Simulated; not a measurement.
Single-point calculation of Ni₃O₄ (part 1 of 2)

- system: Ni₃O₄ (Cmmm, 7 atoms in the cell)
- method: DFT r2SCAN, scalar-relativistic, plane waves, PAW, spin-polarised

The structure derives from a Materials Project entry. Figures and captions count atoms from 1; the log counts them from 0 in places.

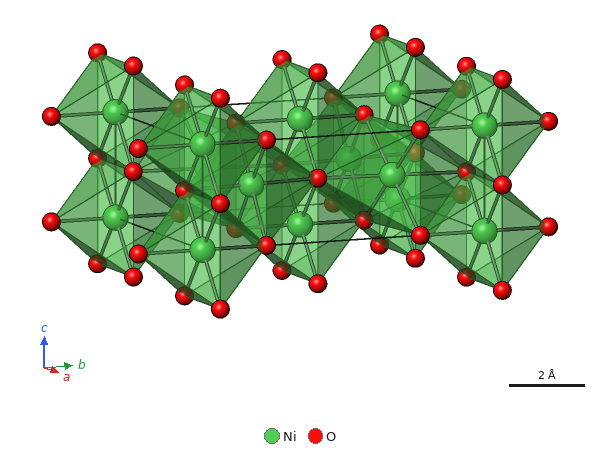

*The structure as given in the input (polyhedral view of the cell 2 times as large as that of the calculation, set on its symmetry axes, seen slightly off an axis; polyhedra are completed across the faces of the cell). An atom can appear more than once, as a periodic image.*

Input file
```yaml
crystal:
  lattice:
    - [2.9760991191, -4.0871914311, 0.0]
    - [2.9760991191, 4.0871914311, 0.0]
    - [0.0, 0.0, 2.8502477163]
  atoms:
    - { symbol: Ni, position: [0.5, 0.0, 0.5], spin: 1.85 }
    - { symbol: Ni, position: [0.0, 0.5, 0.5], spin: 1.85 }
    - { symbol: Ni, position: [0.0, 0.0, 0.0] }
    - { symbol: O, position: [0.7940628701, 0.7940628701, 0.5], spin: 0.11 }
    - { symbol: O, position: [0.2059371299, 0.2059371299, 0.5], spin: 0.11 }
    - { symbol: O, position: [0.2271902628, 0.7728097372, 0.0], spin: 0.22 }
    - { symbol: O, position: [0.7728097372, 0.2271902628, 0.0], spin: 0.22 }
basis:
  ecutwfc: 500
kpoints:
  mp_grid: { grid: [8, 8, 14] }
hamiltonian:
  xc: r2scan
scf:
  occupations: { method: gaussian, width: 0.15 }
output:
  forces: true
  stress: true
  eigenvalues: true
  populations: true
  write_density: true
  write_potential: true
  elf: true
  volumetric_format: npy
magnetization:
  spin_polarized: true
```

Launch command:
```bash
dft run input.yaml --threads 2 --pin off --max-ram 5120MiB --backend cpu --events-out ev --progress --plain --runs-dir out
```

The program's output
```
Engine: dft, aarch64-unknown-linux-gnu
Pseudopotentials: kind: paw
Pseudopotential: Ni, paw, valence charge 18, recommended cutoff 500 eV (meta_gga), Ni.paw
Pseudopotential: O, paw, valence charge 6, recommended cutoff 500 eV (meta_gga), O.paw
Functional definition: r2SCAN
  parameter k0 = 0.174
  parameter k1 = 0.065
  parameter a1 = 4.9479
  exchange = r2scan_x(k0 = k0, k1 = k1, a1 = a1)
  correlation = r2scan_c
Crystal: 7 atoms, lattice volume = 69.340 Å³
Basis set: ecut = 500 eV, 1755 PW (Γ), exchange–correlation on 160×160×96 points (64 copies of the dense FFT grid, shifted against one another)
Bands: 50, of which v1, the nominal top of the filled ones, is band 39 counted from 1 (38 counted from 0)
Symmetry: 8 space group operations
Space group: Cmmm (ITA 65), of the structure as read, at distance tolerance 4.1e-5 Å
Magnetic group: BNS 65.481 (UNI 579), of the structure as read, at distance tolerance 4.1e-5 Å
k-points: 168 of 896
Non-local potential: Ni, projectors of the file, l = 0: 3, l = 1: 2, l = 2: 3, l = 3: 1
Non-local potential: O, projectors of the file, l = 0: 2, l = 1: 2, l = 2: 1
PAW form: soft (Blöchl's): semilocal exchange-correlation on the pseudo side does not see the compensation charge
PAW frozen core: Ni, regenerated for the run's functional (the file was generated under x = pbe(κ = 0.804, μ = 0.2195149727645171), c = pbe(β = 0.06672455060314922))
PAW frozen core: O, regenerated for the run's functional (the file was generated under x = pbe(κ = 0.804, μ = 0.2195149727645171), c = pbe(β = 0.06672455060314922))
PAW one-centre angular grid: Ni, 590 points (default); XC on 160 Gauss nodes
PAW one-centre angular grid: O, 302 points (default); XC on 160 Gauss nodes
Initial density: superposition of atomic densities (chi_scale 0.1, normalization cell, long waves kept (reshape's long-wave potential 0.07 eV rms))
Starting moments: Σ|m| = 4.36 μB on 6 of 7 sites
Initial wavefunctions: pseudopotential atomic-orbital guess
Functional: x = r2scan, c = r2scan; τ floored in thin density (d = 2e-4 eV/Å³)
SCF iter   1: F=—  HF=-19799.674464 eV  |F-HF|=—  |Δ(HF+E_count)|=         —  Δρ=1.70e-1 (↑8.81e-2 ↓1.70e-1)  dr2=3.15e1  dr2_τ=6.98e-2  dr2_m=1.64e0  M=2.761 μB ∫|m|=2.846 μB  β_m=0.82  ethr=3.10e-3  ⟨swp⟩=5.5  Hψ=58219  notcnv=0  defer=419
Mixer restart at iter 1: flushing history
preconditioner: auto → Kerker (q_TF=auto, 2.782 Å⁻¹)  [metal: Δε(μ)=0.004 eV  Ē_g=13.107 eV  σ=0.150 eV  W_gap=0.01  n_scr=30 (ndim 8)  ℏωp=32.8 eV  f_vac=0.086  D(μ)=3.44/eV (n_scr^D=30)]
spin=Collinear: Kerker preconditioning applied to the charge; magnetization (m = ρ↑ − ρ↓) channel mixes plain (no charge-response kernel on spin).
SCF iter   2: F=—  HF=-19799.974889 eV  |F-HF|=—  |Δ(HF+E_count)|=   3.00e-1  Δρ=5.45e-2 (↑5.45e-2 ↓5.16e-2)  dr2=5.59e0  dr2_τ=6.51e-2  dr2_m=1.33e-1  M=3.175 μB ∫|m|=3.296 μB  β_m=0.75  ethr=3.10e-3  ⟨swp⟩=3.7  Hψ=36710  notcnv=0  defer=1708  κ⁻¹=1.0e0(r=1)
SCF iter   3: F=—  HF=-19803.193718 eV  |F-HF|=—  |Δ(HF+E_count)|=    3.22e0  Δρ=3.18e-2 (↑3.18e-2 ↓2.93e-2)  dr2=1.16e0  dr2_τ=1.02e-2  dr2_m=1.46e-1  M=3.562 μB ∫|m|=3.684 μB  β_m=1.00  ethr=3.10e-3  ⟨swp⟩=2.6  Hψ=24994  notcnv=0  defer=1632  κ⁻¹=2.4e-2(r=2)
SCF iter   4: F=—  HF=-19805.617163 eV  |F-HF|=—  |Δ(HF+E_count)|=    2.42e0  Δρ=2.08e-2 (↑1.78e-2 ↓2.08e-2)  dr2=6.38e-1  dr2_τ=4.63e-3  dr2_m=2.42e-2  M=3.896 μB ∫|m|=4.004 μB  β_m=1.00  ethr=1.49e-3  ⟨swp⟩=2.5  Hψ=34037  notcnv=0  defer=1525  κ⁻¹=3.1e-3(r=3)
SCF iter   5: F=—  HF=-19806.987292 eV  |F-HF|=—  |Δ(HF+E_count)|=    1.37e0  Δρ=1.05e-2 (↑9.08e-3 ↓1.05e-2)  dr2=3.03e-1  dr2_τ=1.47e-3  dr2_m=2.65e-3  M=3.986 μB ∫|m|=4.108 μB  β_m=1.00  ethr=8.18e-4  ⟨swp⟩=2.8  Hψ=28490  notcnv=0  defer=1528  κ⁻¹=1.1e-3(r=4)
SCF iter   6: F=—  HF=-19807.293944 eV  |F-HF|=—  |Δ(HF+E_count)|=   3.07e-1  Δρ=7.47e-3 (↑6.17e-3 ↓7.47e-3)  dr2=1.24e-1  dr2_τ=1.02e-3  dr2_m=6.00e-3  M=3.990 μB ∫|m|=4.134 μB  β_m=1.00  ethr=3.89e-4  ⟨swp⟩=2.2  Hψ=34302  notcnv=0  defer=1530  κ⁻¹=3.2e-4(r=5)
SCF iter   7: F=—  HF=-19807.266516 eV  |F-HF|=—  |Δ(HF+E_count)|=         —  Δρ=4.81e-3 (↑4.81e-3 ↓4.73e-3)  dr2=6.23e-2  dr2_τ=4.93e-4  dr2_m=4.19e-3  M=3.989 μB ∫|m|=4.149 μB  β_m=1.00  ethr=1.58e-4  ⟨swp⟩=1.5  Hψ=17376  notcnv=0  defer=1529
Mixer restart at iter 7: flushing history
SCF iter   8: F=—  HF=-19807.271799 eV  |F-HF|=—  |Δ(HF+E_count)|=   5.28e-3  Δρ=3.22e-3 (↑3.17e-3 ↓3.22e-3)  dr2=4.97e-2  dr2_τ=2.90e-4  dr2_m=3.06e-5  M=3.987 μB ∫|m|=4.149 μB  β_m=1.00  ethr=7.99e-5  ⟨swp⟩=1.0  Hψ=16841  notcnv=0  defer=1529  κ⁻¹=1.0e0(r=1)
SCF iter   9: F=—  HF=-19807.275410 eV  |F-HF|=—  |Δ(HF+E_count)|=   3.61e-3  Δρ=2.08e-3 (↑1.91e-3 ↓2.08e-3)  dr2=2.88e-2  dr2_τ=1.05e-4  dr2_m=5.35e-5  M=3.986 μB ∫|m|=4.155 μB  β_m=1.00  ethr=6.37e-5  ⟨swp⟩=1.5  Hψ=17460  notcnv=0  defer=1534  κ⁻¹=3.3e-1(r=2)
SCF iter  10: F=—  HF=-19807.278201 eV  |F-HF|=—  |Δ(HF+E_count)|=   2.79e-3  Δρ=1.52e-3 (↑1.52e-3 ↓1.46e-3)  dr2=1.19e-2  dr2_τ=3.99e-5  dr2_m=8.35e-6  M=3.986 μB ∫|m|=4.169 μB  β_m=1.00  ethr=3.69e-5  ⟨swp⟩=2.0  Hψ=26251  notcnv=0  defer=1544  κ⁻¹=8.7e-3(r=3)
SCF iter  11: F=—  HF=-19807.274588 eV  |F-HF|=—  |Δ(HF+E_count)|=   3.61e-3  Δρ=8.13e-4 (↑7.65e-4 ↓8.13e-4)  dr2=3.11e-3  dr2_τ=1.90e-5  dr2_m=4.04e-5  M=3.985 μB ∫|m|=4.177 μB  β_m=1.00  ethr=1.52e-5  ⟨swp⟩=2.4  Hψ=24624  notcnv=0  defer=1541  κ⁻¹=4.2e-3(r=4)
SCF iter  12: F=—  HF=-19807.274526 eV  |F-HF|=—  |Δ(HF+E_count)|=   6.25e-5  Δρ=9.82e-4 (↑7.97e-4 ↓9.82e-4)  dr2=1.19e-3  dr2_τ=1.08e-5  dr2_m=1.63e-5  M=3.983 μB ∫|m|=4.178 μB  β_m=1.00  ethr=3.99e-6  ⟨swp⟩=2.3  Hψ=25169  notcnv=0  defer=1539  κ⁻¹=3.5e-3(r=5)
SCF iter  13: F=—  HF=-19807.274884 eV  |F-HF|=—  |Δ(HF+E_count)|=   3.59e-4  Δρ=8.00e-4 (↑6.83e-4 ↓8.00e-4)  dr2=8.64e-4  dr2_τ=8.44e-6  dr2_m=4.50e-6  M=3.983 μB ∫|m|=4.178 μB  β_m=1.00  ethr=1.53e-6  ⟨swp⟩=1.0  Hψ=17352  notcnv=0  defer=1539  κ⁻¹=1.2e-3(r=6)
SCF iter  14: F=—  HF=-19807.275723 eV  |F-HF|=—  |Δ(HF+E_count)|=   8.39e-4  Δρ=1.87e-4 (↑1.87e-4 ↓1.83e-4)  dr2=5.99e-5  dr2_τ=7.89e-7  dr2_m=2.74e-7  M=3.982 μB ∫|m|=4.178 μB  β_m=1.00  ethr=1.11e-6  ⟨swp⟩=2.0  Hψ=26993  notcnv=0  defer=1539  κ⁻¹=2.0e-4(r=7)
SCF iter  15: F=—  HF=-19807.275738 eV  |F-HF|=—  |Δ(HF+E_count)|=   1.48e-5  Δρ=1.35e-4 (↑1.21e-4 ↓1.35e-4)  dr2=2.94e-5  dr2_τ=2.69e-7  dr2_m=3.97e-7  M=3.982 μB ∫|m|=4.179 μB  β_m=1.00  ethr=7.68e-8  ⟨swp⟩=2.1  Hψ=21918  notcnv=0  defer=1538  κ⁻¹=8.6e-5(r=8)
SCF iter  16: F=—  HF=-19807.275759 eV  |F-HF|=—  |Δ(HF+E_count)|=   2.09e-5  Δρ=9.18e-5 (↑8.21e-5 ↓9.18e-5)  dr2=1.50e-5  dr2_τ=9.88e-8  dr2_m=2.29e-7  M=3.982 μB ∫|m|=4.178 μB  β_m=1.00  ethr=3.77e-8  ⟨swp⟩=2.0  Hψ=29747  notcnv=0  defer=1538  κ⁻¹=1.4e-5(r=8)
SCF iter  17: F=—  HF=-19807.275759 eV  |F-HF|=—  |Δ(HF+E_count)|=   2.73e-7  Δρ=3.88e-5 (↑3.36e-5 ↓3.88e-5)  dr2=2.75e-6  dr2_τ=2.66e-8  dr2_m=2.96e-8  M=3.982 μB ∫|m|=4.178 μB  β_m=1.00  ethr=1.92e-8  ⟨swp⟩=1.8  Hψ=21022  notcnv=0  defer=1538  κ⁻¹=1.9e-5(r=8)
SCF iter  18: F=—  HF=-19807.275759 eV  |F-HF|=—  |Δ(HF+E_count)|=   1.32e-9  Δρ=1.99e-5 (↑1.63e-5 ↓1.99e-5)  dr2=5.96e-7  dr2_τ=6.18e-9  dr2_m=1.23e-8  M=3.982 μB ∫|m|=4.178 μB  β_m=1.00  ethr=3.52e-9  ⟨swp⟩=2.0  Hψ=23787  notcnv=0  defer=1538  κ⁻¹=1.4e-5(r=8)
SCF iter  19: F=—  HF=-19807.275759 eV  |F-HF|=—  |Δ(HF+E_count)|=   5.66e-7  Δρ=1.48e-5 (↑1.39e-5 ↓1.48e-5)  dr2=4.56e-7  dr2_τ=1.61e-9  dr2_m=1.39e-9  M=3.982 μB ∫|m|=4.178 μB  β_m=1.00  ethr=7.64e-10  ⟨swp⟩=2.0  Hψ=27998  notcnv=0  defer=1538  κ⁻¹=1.0e-5(r=8)
SCF iter  20: F=—  HF=-19807.275759 eV  |F-HF|=—  |Δ(HF+E_count)|=   1.28e-8  Δρ=5.73e-6 (↑4.77e-6 ↓5.73e-6)  dr2=8.13e-8  dr2_τ=6.06e-10  dr2_m=1.17e-9  M=3.982 μB ∫|m|=4.178 μB  β_m=1.00  ethr=5.85e-10  ⟨swp⟩=2.0  Hψ=23512  notcnv=0  defer=1538  κ⁻¹=1.8e-5(r=8)
SCF iter  21: F=-19807.275759 eV  HF=-19807.275759 eV  |F-HF|=1.14e-8  |Δ(HF+E_count)|=   1.42e-8  Δρ=6.07e-6 (↑6.07e-6 ↓5.91e-6)  dr2=4.03e-8  dr2_τ=3.68e-10  dr2_m=1.07e-10  M=3.982 μB ∫|m|=4.178 μB  ethr=1.04e-10  ⟨swp⟩=14.0  Hψ=129523  notcnv=0
SCF 1 converged in 21 iterations: F = -19807.275759 eV  dr2 = 4.03e-8
  greatest PAW one-centre occupation: 1.003 electrons in one spin orbital (limit 2), on the Ni atom at site 1 (counted from 0), in its partial waves of l = 1
```

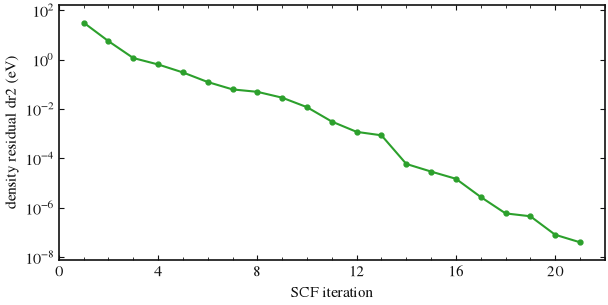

*Convergence of the self-consistent field: density residual dr2 against the SCF iteration.*

The residual falls at every step.

```
WARN: an SCF from ferrimagnetic starting moments (-1.85, 1.85, 0.00, 0.11, 0.11, 0.22, 0.22 Bohr magnetons, atom by atom) was not made, by what the run has read of turns of its moments that order reads lower: the deck asks for what bars it, or types moments that do (magnetization.spin_polarized, in the input reference, names some of the keys), or the run goes by scf.lower_state_search: light, the default, which as a rule tries one only behind a close that has lost an order of both signs, or on which an open d or half-filled 4f shell of a PAW file has lost a moment that was set nearer to Hund's than to what is left; or, under a Hubbard U, one that names an f shell that the input leaves bare beside given moments, or a larger moment for a shell of low spin that is given one. standard, with a start from the atoms, tries one behind each close (in a relaxation, ahead of its steps or at their end). To set out from that order, type those moments (crystal.atoms[].spin; where shells were raised to Hund's moment, beside crystal.symmetry.detect: false) under scf.lower_state_search: light. The bands of the close that named these starting moments, or of the one ahead of a search that led to it (under cold or Methfessel-Paxton smearing those of the Gaussian ahead of it) read a cost of -404.67 meV for the turn to them, carried on from a small turn (-404.67 by the pairs of d shells alone)
this state was not tested for a lower state beside it, because the mixer in use, unlike msr1, does not test its closes by its own steps (another_mixer; see scf.mixing.algorithm and scf.lower_state_search)
SCF converged after 21 iterations
Magnetization: 3.9822 μB (40.9911 up, 37.0089 down)
Absolute magnetization: 4.1749 μB (∫|ρ↑−ρ↓|, with the PAW one-centre terms)
```

Run time: the r2SCAN single point behind this (7 atoms in its input) took 5.7 min (wall time) on 2 threads of Arm Neoverse N1, with a peak memory of 1.3 GiB. The host was shared, so the time is rough. The program was a development build.
